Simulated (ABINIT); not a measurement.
# BaO (Fm-3m): G0W0 in ABINIT against the wavefunction cutoff in GW, part 2 of 2

How does the gap of BaO (Fm-3m) converge in the wavefunction cutoff in GW?

ABINIT 10.8.3; PBE and many-body steps on it, plane waves. Known limits of the many-body steps: not at the basis limit; no spin-orbit coupling.

So far. Step 2 (Screening, 6×6×6 mesh, 75 bands, screening to 163.3 eV): Local fields lower ε∞ by 11 %. Step 5 (18 Ha): The gap on the mesh goes from 1.94 eV to 2.75 eV, a correction of +0.81 eV.

The database entry behind the starting cell differs from later determinations by our own check (about 0.7 % short), so it need not match the best structure at ambient conditions.

### 6. Screening, 6×6×6 mesh, 75 bands, screening to 163.3 eV

This step: RPA screening on PBE, plane waves, norm-conserving pseudopotentials.

Contents of run.abi:

```
acell 3*1.0 Angstrom
rprim 
  -0.000000000000 2.750000000000 2.750000000000
  2.750000000000 -0.000000000000 2.750000000000
  2.750000000000 2.750000000000 -0.000000000000
ntypat 2
znucl 56 8
natom 2
typat 1 2
xred 
  0.000000000000 0.000000000000 0.000000000000
  0.500000000000 0.500000000000 0.500000000000
pp_dirpath "pseudos"
pseudos "Ba.upf, O.upf"
ecut 36
ngkpt 6 6 6
nshiftk 1
shiftk 0 0 0
kptopt 1
chksymbreak 0
istwfk *1
occopt 1
irdwfk 1
optdriver 3
nband 75
ecuteps 6
inclvkb 2
awtr 1
symchi 1
ecutwfn 27
indata_prefix "in"
outdata_prefix "out"
tmpdata_prefix "tmp"
```

The run is started by

```bash
> OMP_NUM_THREADS=1 mpirun -n 8 abinit run.abi > log
```

What it wrote:

```text
.Version 10.8.3 of ABINIT. v10.8.2 released Aug 2026.

 Symmetries : space group Fm -3 m (#225); Bravais cF (face-center cubic)
[... echo of the input left out ...]
== DATASET  1 ==================================================================
-   mpi_nproc: 8, omp_nthreads: 1 (-1 if OMP is not activated)

--- !DatasetInfo
iteration_state: {dtset: 1, }
dimensions: {natom: 2, nkpt: 16, mband: 75, nsppol: 1, nspinor: 1, nspden: 1, mpw: 1895, }
cutoff_energies: {ecut:  27.0, pawecutdg:  -1.0, }
[...]
--------------------------------------------------------------------------------
[... chi0 elements left out ...]
 For q-point:  0.000010 0.000020 0.000030
  dielectric constant =   4.0179
  dielectric constant without local fields =   4.4921

  Average fulfillment of the sum rule on Im[epsilon] for q-point    1 :     74.44  [%]
[... wings left out ...]
  q-point number  2        q = ( 0.166667, 0.000000, 0.000000) [r.l.u.]
--------------------------------------------------------------------------------
[... chi0 elements left out ...]
  Average fulfillment of the sum rule on Im[epsilon] for q-point    2 :     92.39  [%]

 [... 14 further q-points ...]
```

It took 25 s on 8 MPI ranks of Intel Xeon Platinum 8488C (Sapphire Rapids), shared host; peak memory 1.4 GiB; 3.3 min of CPU time.

This step gave:

```
ε∞ with local fields, on this mesh, along the program's q direction : 4.018
the same without local fields                                       : 4.492
plasma frequency                                                    : 23.03 eV
plane waves in the screening matrix                                 : 181
```

### 7. 27 Ha

This step: G0W0 on PBE, plane waves, norm-conserving pseudopotentials.

Edit run.abi of step 6 so:

```diff
@@ -23,8 +23,17 @@
 irdwfk 1
-optdriver 3
+optdriver 4
 nband 75
+gwcalctyp 0
+ecutsigx 27
+symsigma 1
+nkptgw 2
+kptgw 
+  0.5000000000 0.5000000000 0.0000000000
+  0.0000000000 0.0000000000 0.0000000000
+bdgw 
+  6 10
+  6 12
 ecuteps 6
-inclvkb 2
-awtr 1
-symchi 1
+irdscr 1
+ppmodel 1
 ecutwfn 27
```

What it wrote:

```text
.Version 10.8.3 of ABINIT. v10.8.2 released Aug 2026.

 Symmetries : space group Fm -3 m (#225); Bravais cF (face-center cubic)
[... echo of the input left out ...]
== DATASET  1 ==================================================================
-   mpi_nproc: 8, omp_nthreads: 1 (-1 if OMP is not activated)

--- !DatasetInfo
iteration_state: {dtset: 1, }
dimensions: {natom: 2, nkpt: 16, mband: 75, nsppol: 1, nspinor: 1, nspden: 1, mpw: 1895, }
cutoff_energies: {ecut:  27.0, pawecutdg:  -1.0, }
[...]
Band     E0 <VxcDFT>   SigX SigC(E0)      Z dSigC/dE  Sig(E)    E-E0       E
[...]
11  10.476  -9.827  -4.987  -3.928   0.842  -0.188  -9.059   0.767  11.243
       12  10.476  -9.827  -4.987  -3.928   0.842  -0.188  -9.059   0.767  11.243

== END DATASET(S) ==============================================================
================================================================================

 -outvars: echo values of variables after computation  --------
           etotal      0.0000000000E+00
            nband          75
             nkpt          16
          spgroup         225
 [... the other variables as echoed above ...]

 Calculation completed.
```

Elapsed: 6.4 s, on 8 MPI ranks; peak memory 1.4 GiB; 49 s of CPU time.

This step gave:

* G0W0 gap on the points computed: 2.822 eV
* starting gap on the mesh: 1.938 eV
* k of the valence top: 0.5, 0.5, 0
* k of the conduction bottom: 0.5, 0.5, 0
* least direct G0W0 gap on the computed points: 2.822 eV

Against the run before, the gap moves by +0.073 eV.

### 8. Screening, 6×6×6 mesh, 75 bands, screening to 163.3 eV

This step: RPA screening on PBE, plane waves, norm-conserving pseudopotentials.

Edit run.abi of step 7 so:

```diff
@@ -23,18 +23,8 @@
 irdwfk 1
-optdriver 4
+optdriver 3
 nband 75
-gwcalctyp 0
-ecutsigx 27
-symsigma 1
-nkptgw 2
-kptgw 
-  0.5000000000 0.5000000000 0.0000000000
-  0.0000000000 0.0000000000 0.0000000000
-bdgw 
-  6 10
-  6 12
 ecuteps 6
-irdscr 1
-ppmodel 1
-ecutwfn 27
+inclvkb 2
+awtr 1
+symchi 1
 indata_prefix "in"
```

What it wrote:

```text
.Version 10.8.3 of ABINIT. v10.8.2 released Aug 2026.

 Symmetries : space group Fm -3 m (#225); Bravais cF (face-center cubic)
[... echo of the input left out ...]
== DATASET  1 ==================================================================
-   mpi_nproc: 8, omp_nthreads: 1 (-1 if OMP is not activated)

--- !DatasetInfo
iteration_state: {dtset: 1, }
dimensions: {natom: 2, nkpt: 16, mband: 75, nsppol: 1, nspinor: 1, nspden: 1, mpw: 2914, }
cutoff_energies: {ecut:  36.0, pawecutdg:  -1.0, }
[...]
--------------------------------------------------------------------------------
[... chi0 elements left out ...]
 For q-point:  0.000010 0.000020 0.000030
  dielectric constant =   4.0161
  dielectric constant without local fields =   4.4900

  Average fulfillment of the sum rule on Im[epsilon] for q-point    1 :     74.44  [%]
[... wings left out ...]
  q-point number  2        q = ( 0.166667, 0.000000, 0.000000) [r.l.u.]
--------------------------------------------------------------------------------
[... chi0 elements left out ...]
  Average fulfillment of the sum rule on Im[epsilon] for q-point    2 :     92.39  [%]

 [... 14 further q-points ...]
```

Elapsed: 42 s, on 8 MPI ranks; peak memory 1.6 GiB; 5.6 min of CPU time.

Numbers from this step:

```yaml
eps_infinity_with_local_fields_on_this_mesh_along_the_program_s_q_direction: 4.016
the_same_without_local_fields: 4.49
plasma_frequency: 23.03 eV
plane_waves_in_the_screening_matrix: 181
```

### 9. 36 Ha

This step: G0W0 on PBE, plane waves, norm-conserving pseudopotentials.

Edit run.abi of step 8 so:

```diff
@@ -23,8 +23,17 @@
 irdwfk 1
-optdriver 3
+optdriver 4
 nband 75
+gwcalctyp 0
+ecutsigx 36
+symsigma 1
+nkptgw 2
+kptgw 
+  0.5000000000 0.5000000000 0.0000000000
+  0.0000000000 0.0000000000 0.0000000000
+bdgw 
+  6 10
+  6 12
 ecuteps 6
-inclvkb 2
-awtr 1
-symchi 1
+irdscr 1
+ppmodel 1
 indata_prefix "in"
```

What it wrote:

```text
.Version 10.8.3 of ABINIT. v10.8.2 released Aug 2026.

 Symmetries : space group Fm -3 m (#225); Bravais cF (face-center cubic)
[... echo of the input left out ...]
== DATASET  1 ==================================================================
-   mpi_nproc: 8, omp_nthreads: 1 (-1 if OMP is not activated)

--- !DatasetInfo
iteration_state: {dtset: 1, }
dimensions: {natom: 2, nkpt: 16, mband: 75, nsppol: 1, nspinor: 1, nspden: 1, mpw: 2914, }
cutoff_energies: {ecut:  36.0, pawecutdg:  -1.0, }
[...]
Band     E0 <VxcDFT>   SigX SigC(E0)      Z dSigC/dE  Sig(E)    E-E0       E
[...]
11  10.476  -9.827  -4.987  -3.927   0.841  -0.188  -9.059   0.767  11.243
       12  10.476  -9.827  -4.987  -3.927   0.841  -0.188  -9.059   0.767  11.243

== END DATASET(S) ==============================================================
================================================================================

 -outvars: echo values of variables after computation  --------
           etotal      0.0000000000E+00
            nband          75
             nkpt          16
          spgroup         225
 [... the other variables as echoed above ...]

 Calculation completed.
```

Wall time 9 s (8 MPI ranks); peak memory 1.5 GiB; 70 s of CPU time.

This step gave:

* G0W0 gap on the points computed: 2.836 eV
* starting gap on the mesh: 1.938 eV
* k of the valence top: 0.5, 0.5, 0
* k of the conduction bottom: 0.5, 0.5, 0
* least direct G0W0 gap on the computed points: 2.836 eV

Against the run before, the gap moves by +0.014 eV.

### 10. Side by side

Times are wall times on 8 MPI ranks of Intel Xeon Platinum 8488C (Sapphire Rapids), shared host, good to a factor of about two. A run's time includes the screening step that it read.

```csv
run,mesh,bands,screening cutoff (eV),DFT gap (eV),gap on the mesh (eV),direct (eV),ε∞ used,time
10.8 Ha,6×6×6,75,163.3,1.938,2.575,2.575,4.12,20 s
18 Ha,6×6×6,75,163.3,1.938,2.749,2.749,4.04,37 s
27 Ha,6×6×6,75,163.3,1.938,2.822,2.822,4.02,31 s
36 Ha,6×6×6,75,163.3,1.938,2.836,2.836,4.02,51 s
```

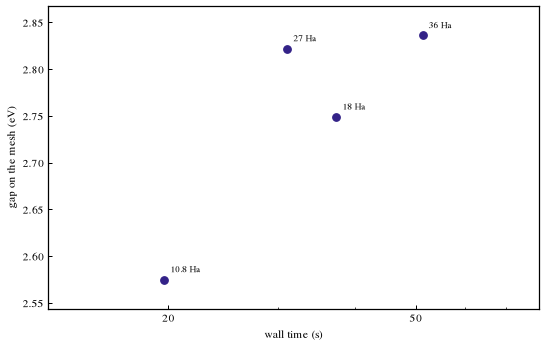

Result against wall time.

### 11. Outcome

```yaml
10p8_ha: 2.575 eV
18_ha: 2.749 eV
27_ha: 2.822 eV
36_ha: 2.836 eV
known_limits: not at the basis limit; no spin-orbit coupling
```

**Reading.** The setting moved: wavefunction cutoff in GW. From 10.8 Ha to 36 Ha the gap moves by +0.26 eV, for 2.6 times the time. The last step still moves it by +0.014 eV. Bands and screening cutoff are coupled, so a series along one setting does not show full convergence. The exchange cutoff follows the wavefunction cutoff here. Bands and cutoff are finite, so the gap is not at the basis limit. The miss can reach some tenths of an eV and take either sign; the mesh is an error of its own. In the G0W0 runs levels were corrected at 2 k points alone, so a gap called «on the mesh» is the least over those, and an edge elsewhere would be missed. The many-body steps are scalar-relativistic: spin-orbit coupling is not in them.

[Paths, hosts, dates, memory and timing lines, banners, echoed tables and standing remarks are left out of the program output.]

[Logs are printed without paths, hosts, clocks, repeated set-up lines and the standing remarks that a program may print on its own settings, such as how far it seeks lower states.]

[Runs of the session that timed out or met a known fault of the program may be left out.]

[Hosts, paths, dates, database ids (printed as entryN), source tags and the programs' standing remarks are cut or masked in the printed files.]

[G0W0 gaps are taken among the corrected bands and points alone; a level outside them can change the order at an edge.]

[Where the unnamed code stands beside ABINIT at settings called matched, ABINIT's density can come from a denser mesh and the files from another edition; pairs whose starting gaps differed by over 0.03 eV were left out, so agreement reads better than it is.]
